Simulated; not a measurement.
# Lu_Si (−1) in a 126-atom cell of Si3N4 (P6_3/m), part 2 of 2

One charge state (−1) of a substitutional impurity in Si3N4 (P6_3/m), run in a cell of 126 host atoms with 1 Si taken out and 1 Lu put in.

Plane-wave PAW DFT, PBEsol; relaxation and single points of a defect supercell at fixed charge in a uniform background.

So far: The structure; Geometry, PBEsol.

### Step 3. Single point

Level of this step: plane-wave PAW DFT, PBEsol; single point of a charged defect supercell on the structure relaxed with PBEsol; PAW set soft_1.

Defect states can disperse in a cell of this size, so the energy is taken again at a 2×2×2 shifted mesh, on the relaxed structure. This run also reports how far each state near the gap is spread.

The sampling is now a 2×2×2 shifted mesh.

Contents of qm1.point/input.yaml:

```yaml
crystal:
  checkpoint: "../qm1.relax.run"
  host: checkpoint
total_charge: -1
basis:
  ecutwfc: 420
  xc_grid: 2
hamiltonian:
  xc: pbesol
  pseudopotentials: { kind: paw, paw: { folder: soft_1 }, xc_functional: pbe }
kpoints:
  mp_grid: { grid: [2, 2, 2], shift: [0.5, 0.5, 0.5] }
scf:
  occupations: { method: fermi_dirac, width: 0.01 }
  max_iter: 60
output:
  forces: true
  eigenvalues: true
  charged_corrections:
    epsilon: [4.29, 4.29, 4.37]
    static_epsilon: [8.29, 8.29, 8.25]
    defect_position: [0.352834, 0.473222, 0.583333]
  eigenstates: { localisation: true }
  populations: true
  band_densities: [{ bands: [v1, v1] }, { bands: [c1, c1] }]
  write_density: true
  write_potential: true
  volumetric_format: npy
checkpoint:
  read: "../qm1.relax.run"
  write: "../qm1.point.run"
  compress: false
  write_wavefunctions: false
  write_every: 100000
```

The run is started by

```console
> dft run input.yaml --threads 4 --pin off --max-ram 15073MiB --backend cpu --events-out ev --progress --plain --runs-dir out
```

Numbers of over 12 decimals in the logs are rounded to 6 here.

Log:

```text
[...]
crystal.checkpoint: the structure is that of <dir>, a `relax` run, at its step 6: its result, under pbesol at a charge of -1 e; 126 atoms read, 0 with a starting moment; crystal.structure_sha256 for this input is
Lu: projections on atomic orbitals take those of the free atom [Kr 4d10] 4f14 5s2 5p6 5d1 6s2, of charge +0.00 (hamiltonian.pseudopotentials.projection_atoms); the dataset's partial waves leave at most 4.6e-5 of an orbital's norm unspanned inside its sphere
[...]
Crystal: 126 atoms, lattice volume = 1318.628 Å³
Basis set: ecut = 420 eV, 25805 PW (Γ), exchange–correlation on 180×180×120 points (8 copies of the dense FFT grid, shifted against one another)
Bands: 425, of which v1, the nominal top of the filled ones, is band 299 counted from 1 (298 counted from 0)
Symmetry: 1 space group operations
[...]
k-points: 4 of 8 (time reversal used)
[...]
Stability of the state it starts from, as read at its close in the unpolarized treatment: not read negative (Ritz values of 1 − χ₀K, real part plus size of imaginary part, from 1.1 to 1.1, by its mixing steps under no symmetry)
[...]
iter 1 solved again at ethr=3.65e-7 eV; its pass at ethr=3.10e-3 eV (dr2=2.19e-3 eV) is discarded
[...]
SCF iter   4: F=-74943.616075 eV  HF=-74943.616075 eV  |F-HF|=5.82e-10  |Δ(HF+E_count)|=   4.27e-8  Δρ=1.37e-6  dr2=3.46e-8  ethr=1.67e-11  ⟨swp⟩=15.8  Hψ=12492  notcnv=0
SCF 1 converged in 4 iterations: F = -74943.616075 eV  dr2 = 3.46e-8
[...]
SCF converged after 4 iterations
Free energy (F): -74943.616075 eV
[...]
Internal energy: -74943.616075 eV  (E = F + TS)
E sigma→0 (E₀):  -74943.616075 eV
Fermi energy:    10.541318 eV
[...]
--- Forces (eV/Å), atoms counted from 1 ---
  atom   1  Si     0.00188938    -0.00074760     0.00020469
  atom   2  Si     0.00629081     0.00092652    -0.00016760
  [... 41 atoms left out ...]
  atom  44  Lu     0.00243806     0.00447028     0.00113819
  [... 4 atoms left out ...]
  atom  49  Si     0.00037748     0.00395188    -0.00614571
  [... 6 atoms left out ...]
  atom  56  Si     0.00918323     0.00057605    -0.00086937
  [... 5 atoms left out ...]
  atom  62  N      0.00884067    -0.00986376     0.00126265
  [... 4 atoms left out ...]
  atom  67  N     -0.00382311    -0.01013851    -0.00178664
  [... 3 atoms left out ...]
  atom  71  N     -0.01401672    -0.01027440     0.00964627
  [... 11 atoms left out ...]
  atom  83  N      0.01920702    -0.00170243     0.00091845
  [... 2 atoms left out ...]
  atom  86  Si     0.00574628     0.00609954     0.00246242
  [... 26 atoms left out ...]
  atom 113  N     -0.00853076    -0.01259558    -0.01311409
  [... 13 atoms left out ...]
  max |Σ_I F_I| component: 3.15e-5 eV/Å
[...]
F Makov-Payne    = n/a  (the rows are of the electrons' constant alone; dft place-levels tells what screens the charge)
[...]
--- Band table (eV) ---
[...]
[... further k-points left out ...]
--- Löwdin populations: 126 sites ---
  site symbol       q [e]
     0     Si      2.6470
     1     Si      2.6556
  [... 41 atoms left out ...]
    43     Lu     24.2724
  [... 4 atoms left out ...]
    48     Si      2.6500
  [... 6 atoms left out ...]
    55     Si      2.6563
  [... 5 atoms left out ...]
    61      N      5.8934
  [... 4 atoms left out ...]
    66      N      5.8685
  [... 3 atoms left out ...]
    70      N      5.8744
  [... 11 atoms left out ...]
    82      N      5.8800
  [... 2 atoms left out ...]
    85     Si      2.6556
  [... 26 atoms left out ...]
   112      N      5.8744
  [... 13 atoms left out ...]
  spilling = 0.013585 (of n_electrons = 598.000000)
--- Band densities, each state counted as filled ---
  window                                       electrons  max residual (eV)  cut levels
  bands: [v1, v1]                               2.000000             1.5e-9           0
  bands: [c1, c1]                               2.000000             3.0e-4           0
```

Elapsed: 2.3 min, on 4 threads of Intel Xeon Platinum 8259CL at 2.50GHz (Skylake/Cascade Lake), shared host; peak memory 9.2 GiB; 9 min of CPU time.

The column dr2 measures how far the density is from self-consistency, as an energy; F and HF (Harris–Foulkes) agree once it is small.

Under PBEsol at a 2×2×2 shifted mesh the largest force component on this structure is 0.02 eV/Å.

From eigenstates.tsv, first k-point; energies on the run's zero. The participation number counts the atoms that a state is spread over, of 126; bands count from 0.

```tsv
spin	band	energy (eV)	occupation	participation	largest share on	share
both	293	7.842	2.00	48.1	N106	0.07
both	294	7.927	2.00	44.2	N23	0.06
both	295	7.980	2.00	45.4	N64	0.06
both	296	8.032	2.00	40.0	N106	0.08
both	297	8.189	2.00	28.3	N62	0.10
both	298	8.264	2.00	7.4	N62	0.32
both	299	12.801	0.00	99.6	Si98	0.02
both	300	12.838	0.00	95.0	Lu44	0.03
both	301	12.893	0.00	89.5	Lu44	0.05
both	302	13.008	0.00	72.2	Lu44	0.07
both	303	13.084	0.00	79.5	Si51	0.03
```

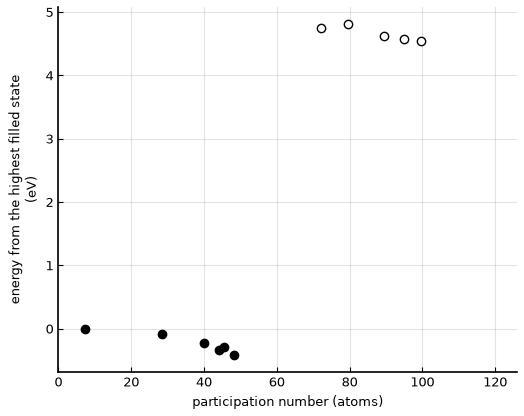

States next to the filling edge at the first k-point: energy against spread. Filled marks are occupied, open marks empty.

Under PBEsol at the first k-point of a 2×2×2 shifted mesh, the highest filled state is spread over 7 of 126 atoms, and the lowest empty one, 4.54 eV above it, is spread over 100 of 126 atoms.

Valence electrons by atom (Löwdin), nearest atoms first, with the excess over far atoms of the same element, which can also hold differences between inequivalent host sites (the log counts sites from 0):

```tsv
atom	distance from the centre (Å)	electrons	excess
Lu44	0.13	24.272	-
N67	1.94	5.868	-0.041
N71	2.07	5.874	-0.035
N113	2.08	5.874	-0.035
N62	2.10	5.893	-0.016
Si2	2.94	2.656	0.009
Si86	2.95	2.656	0.008
N83	2.99	5.880	-0.029
```

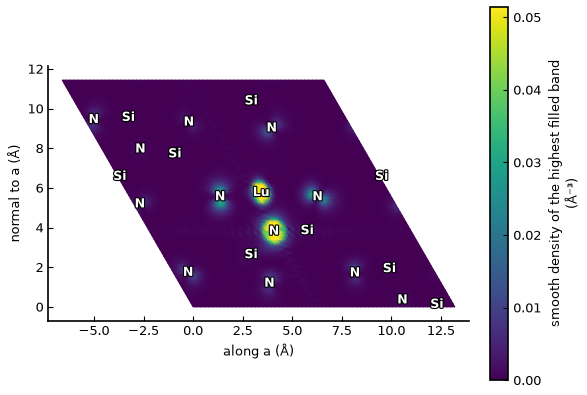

Smooth density of the highest filled band in the ab plane at fractional z = 0.583, through the centre, with atoms of Si and Lu and N within 0.45 Å of it.

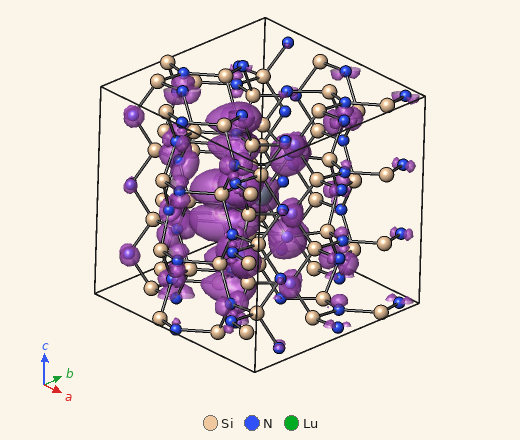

Surface of smooth density of the highest filled band = 0.0055 Å⁻³, which holds about 70 % of the integral of its size.

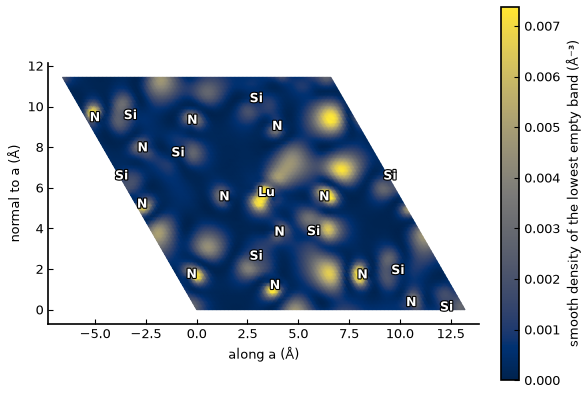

Smooth density of the lowest empty band in the ab plane at fractional z = 0.583, through the centre, with atoms of Si and Lu and N within 0.45 Å of it.

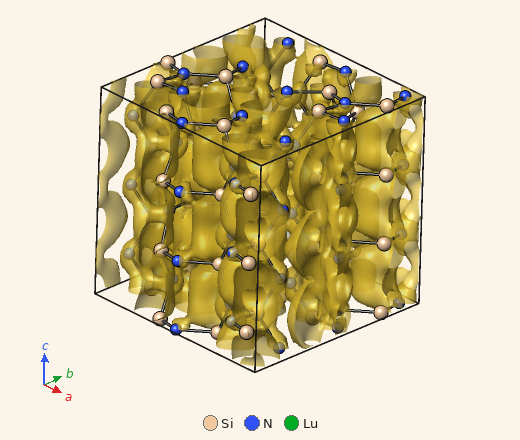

Surface of smooth density of the lowest empty band = 0.0016 Å⁻³, which holds about 70 % of the integral of its size.

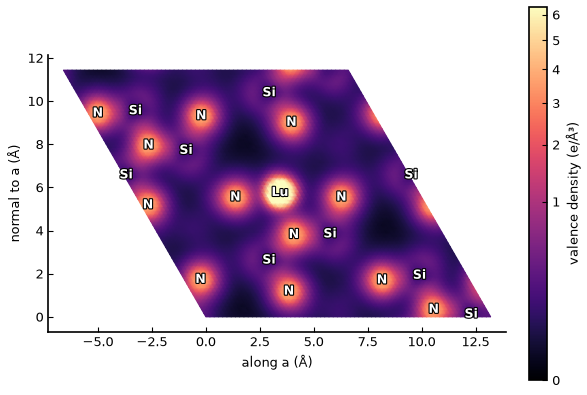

Valence density in the ab plane at fractional z = 0.583, through the centre, with atoms of Si and Lu and N within 0.45 Å of it. It is the smooth field of the valence electrons, not physical close to the nuclei. The colour scale is stretched toward low values.

From the caveats of place-levels on the PBEsol run of this state at a 2×2×2 shifted mesh, each cut to its opening words:

- charge −1: it parts from the run at its places by a charge that spreads by about 3 Å along one vector (1.5 Å or more is wide), by its potential at epsilon [4.29, 4.29, [...]

### Step 4. Outcome

```
charge                                                                 : −1
total moment                                                           : none, the run has no spin polarisation
energy gained in the first finished relaxation of this state as set up : 12.77 eV, from the randomly displaced start
largest displacement from the ideal sites                              : 0.37 Å
neighbours of Lu44                                                     : N 2.04, N 2.04, N 2.06, N 2.07, N 2.87, Si 2.95, Si 2.95, Si 3.00 Å
move of Lu44 off its site                                              : 0.13 Å
highest filled state at the first k-point                              : spread over 7 of 126 atoms
lowest empty state at the first k-point                                : 4.54 eV above it, spread over 100 of 126 atoms
```

What this shows: At charge −1 the cell relaxes by 12.77 eV from its start (a figure that depends in part on that start) in its first finished relaxation; after the last one (PBEsol) atoms stand up to 0.37 Å from the ideal sites; at the first k-point the highest filled state is spread over 7 of 126 atoms and the lowest empty one lies 4.54 eV above it. place-levels (PBEsol) holds charge −1 at 0 μB, and puts (0/−1) at 0.11 eV above the valence top, with a gap of 4.19 eV. The energy fell by 12.773 eV from the randomly displaced start; against the sites as typed, N62 ends farthest off, by 0.37 Å, once the mean shift is taken out. Against a neutral run at the same places, place-levels reads the difference in charge as wide (3.02 Å where it is widest against the cell, wide from 1.51 Å); the carrier so read can be that of either run. Keep in mind: the images are only 8.7 Å apart; PBEsol makes the gap too small and tends to spread out bound carriers; spin–orbit coupling, which can matter with heavy atoms, is left out.

[Logs are printed without paths, hosts, clocks, repeated set-up lines and the standing remarks that a program may print on its own settings, such as how far it seeks lower states.]

[Hosts, paths, dates, database ids (printed as entryN), source tags and the programs' standing remarks are cut or masked in the printed files.]

[A defect's name tells the site on which it was built; relaxed atoms can leave that site.]

[For some hosts the program warned that the k-mesh of the response run may be too coarse for force constants and the static dielectric constant; such warnings are not shown here.]
